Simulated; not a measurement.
# Geometry relaxation, with input and output: Co$_{3}$O$_{4}$ (part 1 of 3)

System: Co$_{3}$O$_{4}$ (Fd-3m, 14 atoms in the cell).
Method: DFT PBE+U, scalar-relativistic, plane waves, PAW, Ueff = 3.3 eV on Co d, spin-polarised.

The structure derives from an entry of the Crystallography Open Database. Figures and captions count atoms from 1; the log counts them from 0 in places.

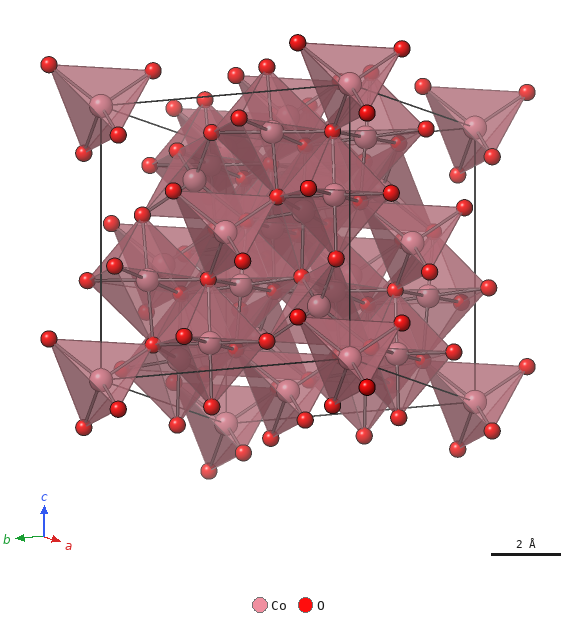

*The structure as given in the input (polyhedral view of the cell 4 times as large as that of the calculation, set on its symmetry axes, seen at an oblique angle; polyhedra are completed across the faces of the cell).*

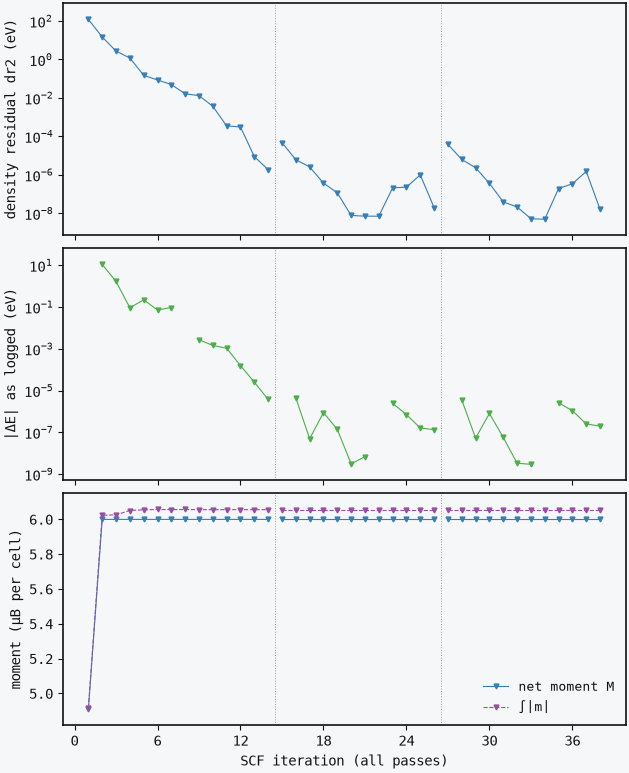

*Convergence of the self-consistent field: density residual dr2, size of the energy change and magnetic moment against the SCF iteration. The dotted lines part the SCF passes of the relaxation: geometry steps, rejected trials and re-solves on a re-selected basis.*

The passes take 14, 12 and 12 iterations. The net moment goes from 4.9 to 6.0 μB per cell.

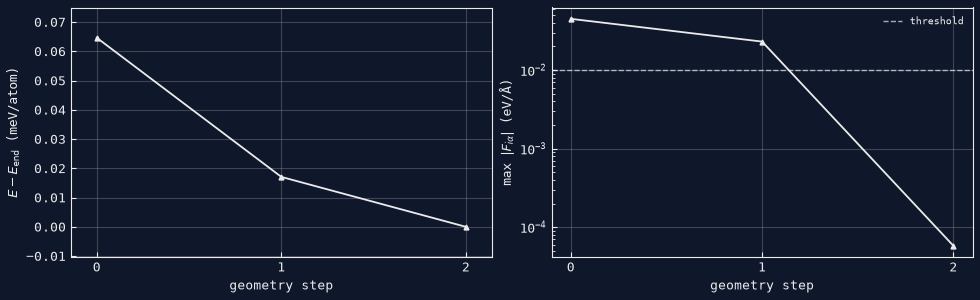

*Progress of the relaxation, step by step (the first geometry is step 0 here and step 1 in the log).*

The atoms keep their places (all moves are under 0.005 Å). The lattice vectors keep their values. The space group stays Fd-3m (No. 227). Over 2 geometry steps the energy falls by 0.1 meV per atom. Largest force component: 0.045 eV/Å at the start, under 0.0001 eV/Å at the end.

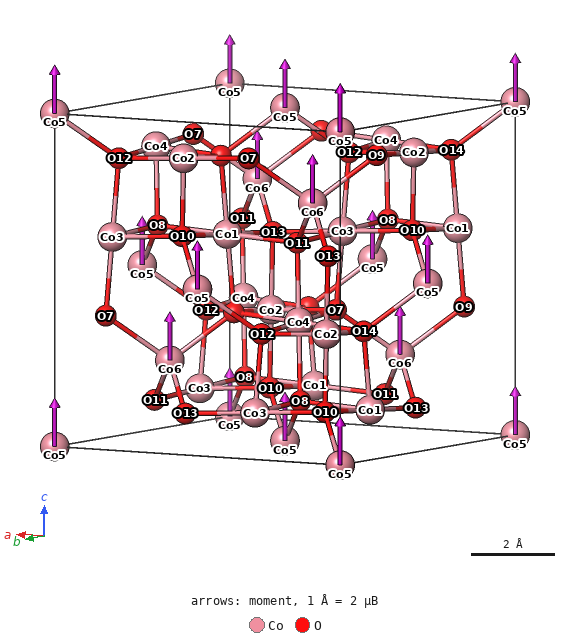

*Magnetic moments of the sites as pink arrows (ball-and-stick view of the cell 4 times as large as that of the calculation, set on its symmetry axes, seen at an oblique angle; atoms are numbered from 1 in the order of the input); small moments hardly show. The run is collinear, so the axis drawn is arbitrary.*

Site moments: Co5, Co6 (2.42 μB); Co1, Co2, Co3, Co4 (0.06 μB). They are counted near the atoms and needn't add up to the moment of the cell.

These pictures come from the run below.

Input:
```yaml
crystal:
  lattice:
    - [0.0, 4.0813903876, 4.0813903876]
    - [4.0813903876, 0.0, 4.0813903876]
    - [4.0813903876, 4.0813903876, 0.0]
  atoms:
    - { symbol: Co, position: [0.625, 0.625, 0.625], spin: 0.07 }
    - { symbol: Co, position: [0.125, 0.625, 0.625], spin: 0.07 }
    - { symbol: Co, position: [0.625, 0.625, 0.125], spin: 0.07 }
    - { symbol: Co, position: [0.625, 0.125, 0.625], spin: 0.07 }
    - { symbol: Co, position: [6.22e-08, -6.22e-08, -6.22e-08], spin: 2.67 }
    - { symbol: Co, position: [0.2499999378, 0.2500000622, 0.2500000622], spin: 2.67 }
    - { symbol: O, position: [0.3893177533, 0.3893177407, 0.3893177398] }
    - { symbol: O, position: [0.4179532337, 0.8606822602, 0.8606822593] }
    - { symbol: O, position: [0.3893177259, 0.3893177147, 0.8320468314] }
    - { symbol: O, position: [0.8606822721, 0.4179531686, 0.8606822853] }
    - { symbol: O, position: [0.8320467663, 0.3893177398, 0.3893177407] }
    - { symbol: O, position: [0.8606822467, 0.8606822593, 0.8606822602] }
    - { symbol: O, position: [0.3893177279, 0.8320468314, 0.3893177147] }
    - { symbol: O, position: [0.8606822741, 0.8606822853, 0.4179531686] }
basis:
  ecutwfc: 420
  ecutrho_ratio: 4
kpoints:
  mp_grid: { grid: [4, 4, 4] }
hamiltonian:
  xc: pbe
  hubbard:
    sites:
      - { species: Co, l: d, u_eff: 3.3, starting_ns: start.occupation_matrices }
    ns_hold: { iters: 6 }
scf:
  occupations: { method: gaussian, width: 0.05 }
  lower_state_search: "off"
output:
  forces: true
  stress: true
  eigenvalues: true
  populations: true
magnetization:
  spin_polarized: true
relax:
  f_tol: 0.01
  max_steps: 40
```

Launched with:
```bash
dft run input.yaml --threads 8 --pin off --max-ram 22528MiB --backend cpu --events-out ev --progress --plain --runs-dir out
```

Log:
```
Warning: the atoms were moved onto the symmetric positions of the space group found under crystal.symmetry.tolerance 1.0e-5 (fractional; no operation is sought that the atoms, as they stand in a round, miss by more than twice it, and no atom is moved by as much as it), and the run uses the moved positions. Before a round's move an operation carried an atom to 1.02e-6 Å from where it should land, the largest such distance. Atom 4 (counting from 0) moved farthest, by 5.08e-7 Å; the longest move in fractions of the cell, of whichever atom, is 0.01 of the tolerance, in 1 round. To run the atoms as typed, lower crystal.symmetry.tolerance until the operations that they miss are no longer found, or set crystal.symmetry.detect: false (a key that needs symmetry detection or time reversal refuses this as the deck is read). The positions used, in the order of the run's atom list: position: [0.625, 0.625, 0.625]; position: [0.125, 0.625, 0.625]; position: [0.625, 0.625, 0.125]; position: [0.625, 0.125, 0.625]; position: [-4.973506151036334e-17, 1.2660852925516243e-17, 1.2660852925516243e-17]; position: [0.25000000000000006, 0.25000000000000006, 0.25000000000000006]; position: [0.389317733725, 0.389317733725, 0.389317733725]; position: [0.417953201175, 0.860682266275, 0.860682266275]; position: [0.389317733725, 0.389317733725, 0.832046798825]; position: [0.860682266275, 0.417953201175, 0.860682266275]; position: [0.832046798825, 0.389317733725, 0.389317733725]; position: [0.860682266275, 0.860682266275, 0.860682266275]; position: [0.389317733725, 0.832046798825, 0.389317733725]; position: [0.860682266275, 0.860682266275, 0.417953201175];
Warning: output.stress: scf.convergence.dr2_threshold = 1e-7 eV (the SCF's general default) is looser than the 1.4e-9 eV advised for a printed stress (1e-10 eV for each atom of the cell: 14). What an SCF threshold leaves in a stress goes as its square root, and in the free energy as the threshold itself, and one threshold admits the most on a small cell: of the crystals measured, under no hybrid functional and no lock of the moments, on runs that ended without the residual-converged pass, on stresses that held no estimate of that error, the worst erred by over 100 MPa in a component at 1e-7 eV an atom and by under 5 at 1e-10. Every solve of this run answers to scf.convergence.dr2_threshold, and the tensor of one is reported: a single SCF on the reported geometry and on this run's grids (its basis.xc_grid and basis.ecutrho_ratio typed), with scf.convergence.dr2_threshold at 1.4e-9 eV or tighter, prints it and tightens no other solve. Else set scf.convergence.dr2_threshold to 1.4e-9 eV or tighter. The threshold is an SCF's pass mark: one that does not reach it within its budget of iterations ends unconverged, or closes short of it on a stop that the run arms, and scf.convergence.dr2_threshold's page says what that costs each kind of run
Co: projections on atomic orbitals take those of the free atom [Ne] 3s2 3p6 3d7 4s2, of charge +0.00 (hamiltonian.pseudopotentials.projection_atoms); the dataset's partial waves leave at most 1.4e-6 of an orbital's norm unspanned inside its sphere
O: projections on atomic orbitals take those of the free atom [He] 2s2 2p4, of charge +0.00 (hamiltonian.pseudopotentials.projection_atoms); the dataset's partial waves leave at most 1.9e-8 of an orbital's norm unspanned inside its sphere
hamiltonian.hubbard.sites[].starting_ns: atoms 0, 1, 2, 3, 4, 5 take their starting occupation matrices from start.occupation_matrices, whose run converged (SHA-256 )
Engine: dft, x86_64-unknown-linux-gnu
Pseudopotentials: kind: paw
Pseudopotential: Co, paw, valence charge 17, recommended cutoff 420 eV (normal), Co.paw
Pseudopotential: O, paw, valence charge 6, recommended cutoff 420 eV (normal), O.paw
Functional definition: PBE
  parameter kappa = 0.804
  parameter beta = 0.06672455060314922
  exchange = pbe_x(kappa = kappa, mu = beta*pi^2/3)
  correlation = pbe_c(beta = beta)
Crystal: 14 atoms, lattice volume = 135.974 Å³
Basis set: ecut = 420 eV, 2685 PW (Γ), exchange–correlation on 80×80×80 points (8 copies of the dense FFT grid, shifted against one another)
Bands: 94, of which v1, the nominal top of the filled ones, is band 75 counted from 1 (74 counted from 0)
Symmetry: 48 space group operations
Space group: Fd-3m (ITA 227), of the structure as read, at distance tolerance 5.1e-5 Å
Magnetic group: BNS 227.128 (UNI 1630), of the structure as read, at distance tolerance 5.1e-5 Å
k-points: 8 of 64
Non-local potential: Co, projectors of the file, l = 0: 3, l = 1: 2, l = 2: 3, l = 3: 1
Non-local potential: O, projectors of the file, l = 0: 2, l = 1: 2, l = 2: 1
PAW form: soft (Blöchl's): semilocal exchange-correlation on the pseudo side does not see the compensation charge
PAW one-centre angular grid: Co, 590 points (default); XC on 64 Gauss nodes
PAW one-centre angular grid: O, 110 points (default); XC on 64 Gauss nodes
Initial density: superposition of atomic densities (chi_scale 0.1, normalization cell, long waves kept (reshape's long-wave potential 0.04 eV rms))
Starting moments: Σ|m| = 5.62 μB on 6 of 14 sites
Initial wavefunctions: pseudopotential atomic-orbital guess
Functional: x = pbe(κ = 0.804, μ = 0.2195149727645171), c = pbe(β = 0.06672455060314922)
SCF iter   1: F=—  HF=-35294.716124 eV  |F-HF|=—  |Δ(HF+E_count)|=         —  Δρ=1.86e-1 (↑1.57e-1 ↓1.86e-1)  dr2=1.21e2  dr2_m=1.21e0  M=4.909 μB ∫|m|=4.917 μB  β_m=0.30  ethr=3.10e-3  ⟨swp⟩=6.0  Hψ=4881  notcnv=0  defer=5
preconditioner: auto → Resta (q_TF=auto, 2.773 Å⁻¹)  ε∞=9.5  [insulator: Δε(μ)=0.096 eV  Ē_g=11.006 eV  σ=0.050 eV  W_gap=0.61  n_scr=58 (ndim 8)  ℏωp=32.2 eV  f_vac=0.000  D(μ)=6.67/eV (n_scr^D=58)  ε∞_Penn≈9.5]
spin=Collinear: Resta preconditioning applied to the charge; magnetization (m = ρ↑ − ρ↓) channel mixes plain (no charge-response kernel on spin).
SCF iter   2: F=—  HF=-35283.700379 eV  |F-HF|=—  |Δ(HF+E_count)|=    1.10e1  Δρ=9.17e-2 (↑8.38e-2 ↓9.17e-2)  dr2=1.48e1  dr2_m=1.05e0  M=6.000 μB ∫|m|=6.024 μB  β_m=0.30  ethr=3.10e-3  ⟨swp⟩=3.0  Hψ=3308  notcnv=0  defer=176
SCF iter   3: F=—  HF=-35282.017536 eV  |F-HF|=—  |Δ(HF+E_count)|=    1.68e0  Δρ=4.92e-2 (↑3.73e-2 ↓4.92e-2)  dr2=2.72e0  dr2_m=5.20e-1  M=6.000 μB ∫|m|=6.026 μB  β_m=1.00  ethr=3.10e-3  ⟨swp⟩=2.9  Hψ=2581  notcnv=0  defer=172
SCF iter   4: F=—  HF=-35281.924261 eV  |F-HF|=—  |Δ(HF+E_count)|=   9.33e-2  Δρ=2.23e-2 (↑2.22e-2 ↓2.23e-2)  dr2=1.19e0  dr2_m=1.25e-3  M=6.000 μB ∫|m|=6.051 μB  β_m=1.00  ethr=1.81e-3  ⟨swp⟩=3.0  Hψ=2918  notcnv=0  defer=172
SCF iter   5: F=—  HF=-35282.145427 eV  |F-HF|=—  |Δ(HF+E_count)|=   2.21e-1  Δρ=7.32e-3 (↑7.29e-3 ↓7.32e-3)  dr2=1.49e-1  dr2_m=1.57e-4  M=6.000 μB ∫|m|=6.055 μB  β_m=0.30  ethr=7.96e-4  ⟨swp⟩=2.6  Hψ=2342  notcnv=0  defer=172
Mixer restart at iter 5: flushing history
spin-set hold released at iteration 5 (site moments contracting): the magnetisation degrees of freedom join the quasi-Newton model from the next iteration; the mixer history was flushed
SCF iter   6: F=—  HF=-35282.217900 eV  |F-HF|=—  |Δ(HF+E_count)|=   7.25e-2  Δρ=5.12e-3 (↑5.12e-3 ↓5.04e-3)  dr2=8.60e-2  dr2_m=3.50e-4  M=6.000 μB ∫|m|=6.057 μB  β_m=0.60  ethr=9.93e-5  ⟨swp⟩=2.0  Hψ=1955  notcnv=0  defer=172
SCF iter   7: F=—  HF=-35282.313127 eV  |F-HF|=—  |Δ(HF+E_count)|=   9.52e-2  Δρ=4.30e-3 (↑3.65e-3 ↓4.30e-3)  dr2=4.94e-2  dr2_m=2.99e-4  M=6.000 μB ∫|m|=6.056 μB  β_m=0.60  ethr=5.73e-5  ⟨swp⟩=2.5  Hψ=2425  notcnv=0  defer=172
Mixer restart at iter 7: flushing history
SCF iter   8: F=—  HF=-35282.310565 eV  |F-HF|=—  |Δ(HF+E_count)|=         —  Δρ=1.87e-3 (↑1.87e-3 ↓1.69e-3)  dr2=1.63e-2  dr2_m=6.51e-5  M=6.000 μB ∫|m|=6.057 μB  β_m=0.60  ethr=3.29e-5  ⟨swp⟩=2.5  Hψ=2674  notcnv=0  defer=170
SCF iter   9: F=—  HF=-35282.313283 eV  |F-HF|=—  |Δ(HF+E_count)|=   2.72e-3  Δρ=1.92e-3 (↑1.92e-3 ↓1.92e-3)  dr2=1.32e-2  dr2_m=2.51e-5  M=6.000 μB ∫|m|=6.056 μB  β_m=0.48  ethr=1.09e-5  ⟨swp⟩=2.3  Hψ=2213  notcnv=0  defer=170
SCF iter  10: F=—  HF=-35282.311834 eV  |F-HF|=—  |Δ(HF+E_count)|=   1.45e-3  Δρ=7.20e-4 (↑7.20e-4 ↓6.80e-4)  dr2=3.64e-3  dr2_m=1.62e-5  M=6.000 μB ∫|m|=6.056 μB  β_m=0.63  ethr=8.83e-6  ⟨swp⟩=2.1  Hψ=1997  notcnv=0  defer=170
SCF iter  11: F=—  HF=-35282.312894 eV  |F-HF|=—  |Δ(HF+E_count)|=   1.06e-3  Δρ=3.14e-4 (↑2.59e-4 ↓3.14e-4)  dr2=3.53e-4  dr2_m=3.54e-6  M=6.000 μB ∫|m|=6.056 μB  β_m=0.72  ethr=2.42e-6  ⟨swp⟩=2.0  Hψ=1989  notcnv=0  defer=170
SCF iter  12: F=—  HF=-35282.313050 eV  |F-HF|=—  |Δ(HF+E_count)|=   1.56e-4  Δρ=3.02e-4 (↑3.02e-4 ↓2.94e-4)  dr2=3.08e-4  dr2_m=5.04e-7  M=6.000 μB ∫|m|=6.056 μB  β_m=0.63  ethr=2.35e-7  ⟨swp⟩=2.0  Hψ=2529  notcnv=0  defer=170
SCF iter  13: F=—  HF=-35282.313024 eV  |F-HF|=—  |Δ(HF+E_count)|=   2.55e-5  Δρ=4.17e-5 (↑4.16e-5 ↓4.17e-5)  dr2=8.87e-6  dr2_m=2.54e-8  M=6.000 μB ∫|m|=6.056 μB  β_m=0.73  ethr=2.06e-7  ⟨swp⟩=2.0  Hψ=1907  notcnv=0  defer=170
SCF iter  14: F=-35282.313027 eV  HF=-35282.313028 eV  |F-HF|=9.27e-7  |Δ(HF+E_count)|=   3.76e-6  Δρ=2.24e-5 (↑2.24e-5 ↓2.23e-5)  dr2=1.87e-6  dr2_m=1.52e-8  M=6.000 μB ∫|m|=6.056 μB  ethr=1.67e-9  ⟨swp⟩=10.9  Hψ=6457  notcnv=0
SCF 1 converged in 14 iterations: F = -35282.313027 eV  dr2 = 1.87e-6
  greatest PAW one-centre occupation: 1.003 electrons in one spin orbital (limit 2), on the Co atom at site 5 (counted from 0), in its partial waves of l = 1
relax step   1: F+E_penalty+E_count = -35282.31302687 eV  Δ(F+E_penalty+E_count) = +0.000e0 eV  max|allowed force component| = 4.499e-2 eV/Å  Δτ_max = 0.0000 Å  (14 SCF iters, dr2 threshold 2.50e-6 eV, accepted)
Initial density: handed on by an earlier stage of this run
Starting moments: Σ|m| = 5.62 μB on 6 of 14 sites; this step starts from the density that it was given
Initial wavefunctions: those handed on with the density
iter 1 solved again at ethr=3.08e-8 eV; its pass at ethr=3.10e-3 eV (dr2=4.62e-5 eV) is discarded
SCF iter   1: F=—  HF=-35282.313694 eV  |F-HF|=—  |Δ(HF+E_count)|=         —  Δρ=1.44e-4 (↑1.44e-4 ↓1.13e-4)  dr2=4.73e-5  dr2_m=1.32e-6  M=6.000 μB ∫|m|=6.056 μB  β_m=0.30  ethr=3.08e-8  ⟨swp⟩=1.9  Hψ=3898  notcnv=0  defer=64
preconditioner: auto → Resta (q_TF=auto, 2.773 Å⁻¹)  ε∞=9.4  [insulator: Δε(μ)=1.979 eV  Ē_g=11.070 eV  σ=0.050 eV  W_gap=1.00  n_scr=58 (ndim 8)  ℏωp=32.2 eV  f_vac=0.057  D(μ)=0.00/eV (n_scr^D=0)  ε∞_Penn≈9.4]
spin=Collinear: Resta preconditioning applied to the charge; magnetization (m = ρ↑ − ρ↓) channel mixes plain (no charge-response kernel on spin).
SCF iter   2: F=—  HF=-35282.313689 eV  |F-HF|=—  |Δ(HF+E_count)|=   4.48e-6  Δρ=7.32e-5 (↑5.67e-5 ↓7.32e-5)  dr2=6.11e-6  dr2_m=7.02e-7  M=6.000 μB ∫|m|=6.056 μB  β_m=0.32  ethr=3.08e-8  ⟨swp⟩=2.1  Hψ=1773  notcnv=0  defer=64
SCF iter   3: F=—  HF=-35282.313689 eV  |F-HF|=—  |Δ(HF+E_count)|=   4.94e-8  Δρ=4.52e-5 (↑4.21e-5 ↓4.52e-5)  dr2=2.56e-6  dr2_m=3.98e-7  M=6.000 μB ∫|m|=6.056 μB  β_m=0.50  ethr=4.08e-9  ⟨swp⟩=2.0  Hψ=1654  notcnv=0  defer=64
SCF iter   4: F=—  HF=-35282.313690 eV  |F-HF|=—  |Δ(HF+E_count)|=   8.81e-7  Δρ=1.43e-5 (↑8.67e-6 ↓1.43e-5)  dr2=3.72e-7  dr2_m=3.13e-8  M=6.000 μB ∫|m|=6.056 μB  β_m=0.59  ethr=1.71e-9  ⟨swp⟩=2.1  Hψ=2118  notcnv=0  defer=64
SCF iter   5: F=—  HF=-35282.313690 eV  |F-HF|=—  |Δ(HF+E_count)|=   1.38e-7  Δρ=6.72e-6 (↑4.75e-6 ↓6.72e-6)  dr2=1.16e-7  dr2_m=4.91e-9  M=6.000 μB ∫|m|=6.056 μB  β_m=0.58  ethr=2.48e-10  ⟨swp⟩=2.0  Hψ=2002  notcnv=0  defer=64
SCF iter   6: F=—  HF=-35282.313690 eV  |F-HF|=—  |Δ(HF+E_count)|=   3.09e-9  Δρ=1.85e-6 (↑1.85e-6 ↓1.50e-6)  dr2=7.71e-9  dr2_m=7.45e-10  M=6.000 μB ∫|m|=6.056 μB  β_m=0.69  ethr=7.74e-11  ⟨swp⟩=2.0  Hψ=1944  notcnv=0  defer=64
SCF iter   7: F=—  HF=-35282.313690 eV  |F-HF|=—  |Δ(HF+E_count)|=   6.85e-9  Δρ=1.45e-6 (↑1.45e-6 ↓1.23e-6)  dr2=7.10e-9  dr2_m=1.84e-10  M=6.000 μB ∫|m|=6.056 μB  β_m=0.69  ethr=5.14e-12  ⟨swp⟩=4.8  Hψ=4592  notcnv=0
Mixer restart at iter 7: flushing history
SCF iter   8: F=—  HF=-35282.313690 eV  |F-HF|=—  |Δ(HF+E_count)|=         —  Δρ=1.47e-6 (↑1.47e-6 ↓1.17e-6)  dr2=7.04e-9  dr2_m=1.81e-10  M=6.000 μB ∫|m|=6.056 μB  β_m=0.69  ethr=4.73e-12  ⟨swp⟩=1.0  Hψ=1335  notcnv=0
SCF iter   9: F=—  HF=-35282.313693 eV  |F-HF|=—  |Δ(HF+E_count)|=   2.45e-6  Δρ=1.52e-5 (↑1.19e-5 ↓1.52e-5)  dr2=2.09e-7  dr2_m=3.60e-8  M=6.000 μB ∫|m|=6.056 μB  β_m=0.85  ethr=4.70e-12  ⟨swp⟩=3.0  Hψ=3399  notcnv=0
SCF iter  10: F=—  HF=-35282.313693 eV  |F-HF|=—  |Δ(HF+E_count)|=   7.05e-7  Δρ=1.39e-5 (↑1.39e-5 ↓8.27e-6)  dr2=2.30e-7  dr2_m=3.23e-8  M=6.000 μB ∫|m|=6.056 μB  β_m=0.92  ethr=4.70e-12  ⟨swp⟩=3.0  Hψ=3108  notcnv=0
SCF iter  11: F=—  HF=-35282.313693 eV  |F-HF|=—  |Δ(HF+E_count)|=   1.62e-7  Δρ=1.94e-5 (↑1.36e-5 ↓1.94e-5)  dr2=9.96e-7  dr2_m=1.13e-8  M=6.000 μB ∫|m|=6.056 μB  β_m=0.74  ethr=4.70e-12  ⟨swp⟩=3.0  Hψ=3279  notcnv=0  recentre
SCF iter  12: F=-35282.313693 eV  HF=-35282.313693 eV  |F-HF|=1.61e-8  |Δ(HF+E_count)|=   1.34e-7  Δρ=4.51e-6 (↑4.51e-6 ↓1.58e-6)  dr2=1.97e-8  dr2_m=7.27e-9  M=6.000 μB ∫|m|=6.056 μB  ethr=4.70e-12  ⟨swp⟩=1.6  Hψ=4764  notcnv=0
SCF 2 converged in 12 iterations: F = -35282.313693 eV  dr2 = 1.97e-8
relax step   2: F+E_penalty+E_count = -35282.31369334 eV  Δ(F+E_penalty+E_count) = -6.665e-4 eV  max|allowed force component| = 2.308e-2 eV/Å  Δτ_max = 0.0014 Å  (12 SCF iters, dr2 threshold 1.27e-7 eV, accepted)
```

The PBE+U relaxation behind this (14 atoms in its input) took 6.7 s (wall time) on 8 threads of Intel Xeon 6975P-C (Granite Rapids), with a peak memory of 0.9 GiB. The host was shared, so the time is rough. The program was a development build.
